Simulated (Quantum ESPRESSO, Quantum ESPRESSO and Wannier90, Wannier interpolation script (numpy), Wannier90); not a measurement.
# Strain and the Hall conductivities of Mo

Aim: follow the Hall conductivities of Mo as the cell is strained.

Program: Quantum ESPRESSO and Wannier90. Level of theory: PBE, plane waves, spinors with spin–orbit coupling; Wannier interpolation. Results are calculated unless marked as measured.

### 1. Starting point

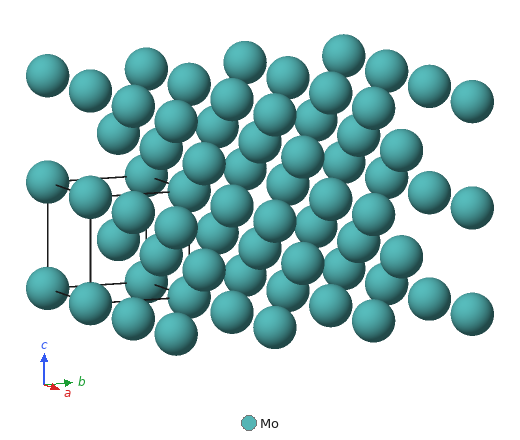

The starting structure, seen slightly off an axis (molybdenum teal). 3×3×2 cells are drawn. This picture shows the conventional cell, with its axes. Some periodic images of atoms are drawn too.

The cell is taken from the Crystallography Open Database. 

### 2. The state with spin–orbit coupling, Quantum ESPRESSO

A spin Hall current needs spin–orbit coupling here, so the states are spinors from the start. The run fixes the density and the energy scale for the windows of the Wannier step.

scf.in reads:

```
&control
  calculation = 'scf', prefix = 'w', outdir = './tmp', pseudo_dir = './pseudo'
/
&system
  ibrav = 0, nat = 1, ntyp = 1
  ecutwfc = 68
  occupations = 'smearing', smearing = 'fd', degauss = 0.003675
  nbnd = 29
  noncolin = .true., lspinorb = .true.
/
&electrons
  conv_thr = 1e-09, mixing_beta = 0.4, mixing_mode = 'plain', electron_maxstep = 100
/
CELL_PARAMETERS angstrom
 -1.57341500 1.57341500 1.57341500
 1.57341500 -1.57341500 1.57341500
 1.57341500 1.57341500 -1.57341500
ATOMIC_SPECIES
 Mo 1.0 Mo.upf
ATOMIC_POSITIONS crystal
 Mo 0.00000000 0.00000000 0.00000000
K_POINTS automatic
 9 9 9 0 0 0
```

Launch:

```bash
OMP_NUM_THREADS=1 mpirun -n 4 pw.x -nk 4 -in scf.in > scf.out
```

The log of the run:

```text
[excerpt: banner, timings and solver notes left out]
Program PWSCF v.7.5 starts
     bravais-lattice index     =            0
     lattice parameter (alat)  =       5.1499  a.u.
     unit-cell volume          =     105.1445 (a.u.)^3
     number of atoms/cell      =            1
     number of atomic types    =            1
     number of electrons       =        14.00
     number of Kohn-Sham states=           29
[...]
Called by electrons:
     Called by c_bands:
     Called by *egterg:
     Called by h_psi:
                                        0.00s GPU  (     295 calls)
     General routines
     Parallel routines
=------------------------------------------------------------------------------=
   JOB DONE.
=------------------------------------------------------------------------------=
=------------------------------------------------------------------------------=
   JOB DONE.
=------------------------------------------------------------------------------=
[key lines of the parts left out:]
!    total energy              =    -140.54741425 Ry
the Fermi energy is    21.4331 ev
convergence has been achieved in   8 iterations
```

Wall time 14 s (4 MPI ranks of Intel Xeon at 2.70GHz, shared host).

This step gave:

```
Fermi energy : 21.43 eV
```

The run, held to time reversal, converged; its Fermi energy lies at 21.43 eV on this program's zero.

### 3. States on the Wannier mesh

This interface needs every point of a uniform mesh, without symmetry, and many empty states for the outer window.

nscf.in reads:

```
&control
  calculation = 'nscf', prefix = 'w', outdir = './tmp', pseudo_dir = './pseudo', verbosity = 'low'
/
&system
  ibrav = 0, nat = 1, ntyp = 1
  ecutwfc = 68
  occupations = 'smearing', smearing = 'fd', degauss = 0.003675
  nbnd = 46
  noncolin = .true., lspinorb = .true.
  nosym = .true., noinv = .true.
/
&electrons
  conv_thr = 1e-09, mixing_beta = 0.4, mixing_mode = 'plain', electron_maxstep = 100, diago_full_acc = .true.
/
CELL_PARAMETERS angstrom
 -1.57341500 1.57341500 1.57341500
 1.57341500 -1.57341500 1.57341500
 1.57341500 1.57341500 -1.57341500
ATOMIC_SPECIES
 Mo 1.0 Mo.upf
ATOMIC_POSITIONS crystal
 Mo 0.00000000 0.00000000 0.00000000
K_POINTS crystal
216
 0.0000000000 0.0000000000 0.0000000000 0.00462963
 0.0000000000 0.0000000000 0.1666666667 0.00462963
 0.0000000000 0.0000000000 0.3333333333 0.00462963
 ... (the rest of the uniform mesh)
```

Launch:

```bash
OMP_NUM_THREADS=1 mpirun -n 4 pw.x -nk 4 -in nscf.in > nscf.out
```

The log of the run:

```text
[excerpt: banner, timings and solver notes left out]
[banner, memory and clock lines left out]
     bravais-lattice index     =            0
     lattice parameter (alat)  =       5.1499  a.u.
     unit-cell volume          =     105.1445 (a.u.)^3
     number of atoms/cell      =            1
     number of atomic types    =            1
     number of electrons       =        14.00
     number of Kohn-Sham states=           46
     kinetic-energy cutoff     =      68.0000  Ry
     charge density cutoff     =     272.0000  Ry
[...]
Dense  grid:     7935 G-vectors     FFT dimensions: (  27,  27,  27)
     The potential is recalculated from file :
     ./tmp/w.save/charge-density
     Starting wfcs are   20 randomized atomic wfcs +   26 random wfcs
     Band Structure Calculation
     End of band structure calculation
     Number of k-points >= 100: set verbosity='high' to print the bands.
     the Fermi energy is    21.4245 ev
     (compare with:    21.4331 eV, computed in scf)
     XML data file, pseudopotentials, collected wavefunctions
                                        0.00s GPU  (    1899 calls)
                                        0.00s GPU  (    1899 calls)
```

It took 77 s on 4 MPI ranks; 5.1 min of CPU time.

### 4. The interface to Wannier90

Overlaps between neighbouring points give spreads and the position operator; the spin matrices serve the spin current.

pw2wan.in reads:

```
&inputpp
  outdir = './tmp', prefix = 'w', seedname = 'w'
  write_mmn = .true., write_amn = .true., write_spn = .true., spn_formatted = .true.
/
```

Launch:

```bash
OMP_NUM_THREADS=1 mpirun -n 4 pw2wannier90.x -in pw2wan.in > pw2wannier90.out
```

The log of the run:

```text
[excerpt: banner, timings and solver notes left out]
[banner, memory and clock lines left out]
     Reading nscf_save data
     ./tmp/w.save/
     IMPORTANT: XC functional enforced from input :
     Exchange-correlation= PBE
                           (   1   4   3   4   0   0   0)
     Any further DFT definition will be discarded
     Please, verify this is what you really want
     Reading collected, re-writing distributed wavefunctions
      Spin CASE ( non-collinear )
  Wannier mode is: standalone
  -----------------
  *** Reading nnkp
  -----------------
[...]
0.000000    0.000000    0.000000  1  1  1    1.000000
[... cut ...]
  *** Compute  A projections
  Number of local k points =      216
  AMN calculated
  ---------------
  *** Compute  M
  ---------------
  Number of local k points =      216
  MMN calculated
  ------------------
  *** Compute  Spin
  ------------------
  Number of local k points =      216
  SPIN calculated
  *** Orbital terms are not computed
  *** SHC terms are not computed
  ----------------
  *** Write bands
  ----------------
  *** Plot info is not printed
  *** Parity info is not printed
  ------------
  *** Stop pp
  ------------
     Internal routines:
     Internal routines:
```

Elapsed: 33 s, on 4 MPI ranks.

### 5. Subspace and localisation

Wannier90 first disentangles the subspace, then fixes the gauge.

w.win reads:

```
num_wann = 18
num_bands = 38
exclude_bands = 1-8
dis_win_max = 62.33
dis_froz_max = 24.43
dis_num_iter = 200
dis_conv_tol = 1e-7
dis_mix_ratio = 0.8
num_iter = 200
conv_tol = 1e-6
conv_window = 4
num_print_cycles = 50
guiding_centres = true
spinors = true
spn_formatted = true
write_u_matrices = true
begin projections
f=0.000000,0.000000,0.000000:s;p;d
end projections
begin unit_cell_cart
ang
 -1.57341500 1.57341500 1.57341500
 1.57341500 -1.57341500 1.57341500
 1.57341500 1.57341500 -1.57341500
end unit_cell_cart
begin atoms_frac
Mo 0.00000000 0.00000000 0.00000000
end atoms_frac
mp_grid = 6 6 6
begin kpoints
 0.0000000000 0.0000000000 0.0000000000
 0.0000000000 0.0000000000 0.1666666667
 0.0000000000 0.0000000000 0.3333333333
 ... (the rest of the uniform mesh)
end kpoints
```

Launch:

```bash
OMP_NUM_THREADS=1 mpirun -n 4 wannier90.x w > wannier90.out
```

The log of the run:

```text
[excerpt: banners, tables of k-points and intermediate centres left out]
                                    SYSTEM
                                    ------
                              Lattice Vectors (Ang)
                    a_1    -1.573415   1.573415   1.573415
                    a_2     1.573415  -1.573415   1.573415
                    a_3     1.573415   1.573415  -1.573415
                   Unit Cell Volume:      15.58080  (Ang^3)
                        Reciprocal-Space Vectors (Ang^-1)
                    b_1    -0.000000   1.996671   1.996671
[...]
 All done: wannier90 exiting
```

Read from the output:

| Quantity | Value |
| --- | --- |
| gauge-invariant spread | 16.47 Å² |
| diagonal spread | 0.008182 Å² |
| off-diagonal spread | 3.092 Å² |
| total spread | 19.57 Å² |

Interpolated by postw90 (geninterp) along a path through the zone, the model misses the run's bands near the Fermi energy by 13 meV r.m.s. (48 meV at most).

### 6. Berry-phase sums

Now the model is summed over the zone. Several meshes show the convergence; the finer ones use the symmetry of the state to skip equivalent points.

A script takes Wannier90's subspace and gauge as they are, with no iterations of its own, and reads the exact spin matrices. Pairs of states closer than 0.02 eV are damped in the spin and orbital sums (the key broadening serves the optics alone). Meshes are rounded to multiples of the Wannier mesh, and the results are averaged over the point group, which imposes its zeros and equalities. The key l_leaves_out drops the listed p shells from the orbital operator. 

berry.in reads:

```
seed = w
model = wannier90
reduce_mesh = true
fermi_energy = 21.43306
temperature = 300
threads = 4
electrons = 6
meshes = 42 42 42  96 96 96  144 144 144
outer_window = 14.02 62.33
frozen_window = 14.02 24.43
l_leaves_out = 2  # p shells of the metals
broadening = 0.05
```

Launch:

```bash
python berry.py berry.in
```

The log of the run:

```text
Wannier interpolation of Berry-phase quantities

 bands 38, functions 18, k-points 216 (6 6 6), neighbours 12
 states in the outer window: 30 to 36; frozen: 4 to 12
 subspace: Omega_I = 16.4686 A^2 [...]; least singular value of the projections 5.23e-02; [...]; share on the trial orbitals 0.9799
 total spread 19.5693 A^2
   n      centre (A)                     spread (A^2)
   1   -0.8125    0.0000    0.0000     1.1778
   2   -0.8125   -0.0005    0.0000     1.1777
   3    0.0000    0.0000    0.8125     1.1777
   4    0.0000    0.0000   -0.8125     1.1777
   5    0.8125    0.0000    0.0000     1.1776
   6    0.8125    0.0005    0.0000     1.1776
[...]
sums are averaged over 96 operations of the point group (48 with time reversal)
 Fermi level of the model for 6 electrons at 300 K: 21.4782 eV (+45 meV from the typed one)
 model ready after 6 s

 anomalous Hall conductivity at the Fermi level (S/cm)
   mesh            T = 0: yz          zx          xy    |  T: yz          zx          xy       seconds   points summed
   42   42   42          0.0         0.0         0.0  |         0.0         0.0         0.0      22.5     74088
   96   96   96          0.0         0.0         0.0  |         0.0         0.0         0.0       7.7     31320
  144  144  144          0.0         0.0         0.0  |         0.0         0.0         0.0      24.0     89208
 mesh 42 42 42: spin Hall z:xy x:yz y:zx    -265.8    -265.8    -265.8; orbital    4566.7    4566.7    4566.7; Nernst   0.000   0.000   0.000
 mesh 96 96 96: spin Hall z:xy x:yz y:zx    -267.4    -267.4    -267.4; orbital    4568.5    4568.5    4568.5; Nernst   0.000   0.000   0.000
 mesh 144 144 144: spin Hall z:xy x:yz y:zx    -267.9    -267.9    -267.9; orbital    4567.3    4567.3    4567.3; Nernst   0.000   0.000   0.000
 largest part removed by the averaging on the shifted mesh 42 42 42 (noise of model and mesh): ahc 0, shc 4, ohc 53

 at the Fermi level, T = 300 K: states below 6.001, density of states 0.580 /eV a cell
[...]
plasma energies xx yy zz (eV):    8.383    8.383    8.383
[...]
spin Hall conductivity ((hbar/e) S/cm); rows current, columns field
   x         0.0        0.0        0.0
             0.0        0.0     -267.9
             0.0      267.9        0.0
   y         0.0        0.0      267.9
             0.0        0.0        0.0
          -267.9        0.0        0.0
   z         0.0     -267.9        0.0
           267.9        0.0        0.0
             0.0        0.0        0.0
 orbital (atom-centred) Hall conductivity ((hbar/e) S/cm); rows current, columns field
   x         0.0        0.0        0.0
             0.0        0.0     4567.3
             0.0    -4567.3        0.0
   y         0.0        0.0    -4567.3
             0.0        0.0        0.0
          4567.3        0.0        0.0
   z         0.0     4567.3        0.0
         -4567.3        0.0        0.0
             0.0        0.0        0.0
[...]
done after 60 s
```

Wall time 61 s (4 threads); peak memory 0.33 GiB; 3.4 min of CPU time.

Counting electrons on the dense mesh moves the Fermi energy by +45 meV from the typed one; the mesh and smearing of the self-consistent run and the miss of the model all enter. All sums of the script use the moved value.

The model follows the run's bands within 1.5 eV of the Fermi energy to 13 meV r.m.s. and 48 meV at worst, inside the 50 and 400 meV that were set as limits.

On the meshes from coarse to fine the spin Hall component z:xy at 300 K reads -266, -267 and -268 (hbar/e) S/cm. The last step changes it by under 1 %, so at the Fermi energy the sum has settled for this model.

T = 300 K, mesh [144, 144, 144]. The spin Hall conductivity, z:xy = x:yz = y:zx by shift of the Fermi energy, zero at the neutral filling:

```tsv
shift of the Fermi energy (eV)	spin Hall conductivity, z:xy = x:yz = y:zx ((hbar/e) S/cm)
-1.4	-333
-1.2	-365
-1.0	-403
-0.8	-366
-0.6	-340
-0.4	-304
-0.2	-283
0.0	-268
0.2	-254
0.4	-234
0.6	-221
0.8	-212
1.0	-203
1.2	-176
1.4	78.4
```

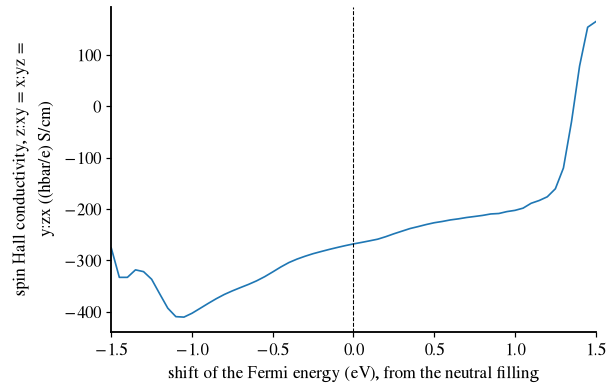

Spin Hall conductivity, z:xy = x:yz = y:zx against shift of the Fermi energy.

### 7. SCF on spinors, Quantum ESPRESSO

The cell is changed (axial strain +0.040, counted from the unstrained cell), and the chain is run anew.

The cell differs from the one that the last finished run ended in (α 109.5 → 111.1°, β 109.5 → 111.1°, γ 109.5 → 106.3°; other edges change by under 0.2 %).

scf.in: that of step 2 with these lines changed.

```diff
@@ -14,5 +14,5 @@
 CELL_PARAMETERS angstrom
- -1.57341500 1.57341500 1.57341500
- 1.57341500 -1.57341500 1.57341500
- 1.57341500 1.57341500 -1.57341500
+ -1.54286034 1.54286034 1.63635160
+ 1.54286034 -1.54286034 1.63635160
+ 1.54286034 1.54286034 -1.63635160
 ATOMIC_SPECIES
```

Launch:

```bash
OMP_NUM_THREADS=1 mpirun -n 4 pw.x -nk 4 -in scf.in > scf.out
```

The log of the run:

```text
[excerpt: banner, timings and solver notes left out]
[banner, memory and clock lines left out]
     bravais-lattice index     =            0
     lattice parameter (alat)  =       5.1540  a.u.
     unit-cell volume          =     105.1445 (a.u.)^3
     number of atoms/cell      =            1
     number of atomic types    =            1
     number of electrons       =        14.00
     number of Kohn-Sham states=           29
[...]
The total energy is F=E-TS. E is the sum of the following terms:
     one-electron contribution =     -17.65136145 Ry
     hartree contribution      =      17.68736443 Ry
     xc contribution           =     -20.63762831 Ry
     ewald contribution        =    -119.94284355 Ry
     convergence has been achieved in   8 iterations
     XML data file, charge density, pseudopotentials, collected wavefunctions
                                        0.00s GPU  (     621 calls)
                                        0.00s GPU  (     621 calls)
[key lines of the parts left out:]
!    total energy              =    -140.54482350 Ry
the Fermi energy is    21.4741 ev
```

The job ended after 18 s (4 MPI ranks; 71 s of CPU time).

Read from the output:

* Fermi energy: 21.47 eV

The run, held to time reversal, converged; its Fermi energy lies at 21.47 eV on this program's zero.

### 8. Subspace and localisation

Wannier90 is run for this member, with up to 200 localisation steps.

w.win: that of step 5 with these lines changed.

```diff
@@ -3,4 +3,4 @@
 exclude_bands = 1-8
-dis_win_max = 62.33
-dis_froz_max = 24.43
+dis_win_max = 61.97
+dis_froz_max = 24.47
 dis_num_iter = 200
@@ -21,5 +21,5 @@
 ang
- -1.57341500 1.57341500 1.57341500
- 1.57341500 -1.57341500 1.57341500
- 1.57341500 1.57341500 -1.57341500
+ -1.54286034 1.54286034 1.63635160
+ 1.54286034 -1.54286034 1.63635160
+ 1.54286034 1.54286034 -1.63635160
 end unit_cell_cart
```

Launch:

```bash
OMP_NUM_THREADS=1 mpirun -n 4 wannier90.x w > wannier90.out
```

The log of the run:

```text
[excerpt: banners, tables of k-points and intermediate centres left out]
                                    SYSTEM
                                    ------
                              Lattice Vectors (Ang)
                    a_1    -1.542860   1.542860   1.636352
                    a_2     1.542860  -1.542860   1.636352
                    a_3     1.542860   1.542860  -1.636352
                   Unit Cell Volume:      15.58080  (Ang^3)
                        Reciprocal-Space Vectors (Ang^-1)
                    b_1    -0.000000   2.036213   1.919876
[...]
 All done: wannier90 exiting
```

Numbers from this step:

| Property | Result |
| --- | --- |
| gauge-invariant spread | 16.58 Å² |
| diagonal spread | 0.008420 Å² |
| off-diagonal spread | 3.241 Å² |
| total spread | 19.83 Å² |

Interpolated by postw90 (geninterp) along a path through the zone, the model misses the run's bands near the Fermi energy by 18 meV r.m.s. (58 meV at most).

(Continued in part 2 of 2.)

[Logs and program files are shortened in this print: banners, set-up blocks, solver, clock and traceback lines can be left out without a mark of their own.]

[Logs are printed without paths, hosts, clocks, repeated set-up lines and the standing remarks that a program may print on its own settings, such as how far it seeks lower states.]

[Hosts, paths, dates, database ids (printed as entryN), source tags and the programs' standing remarks are cut or masked in the printed files.]

[Where a cell is said to come from a database of computed structures, the database is the Materials Project.]

[Lattice constants of own cells that a recipe calls measured were typed without a cited source.]
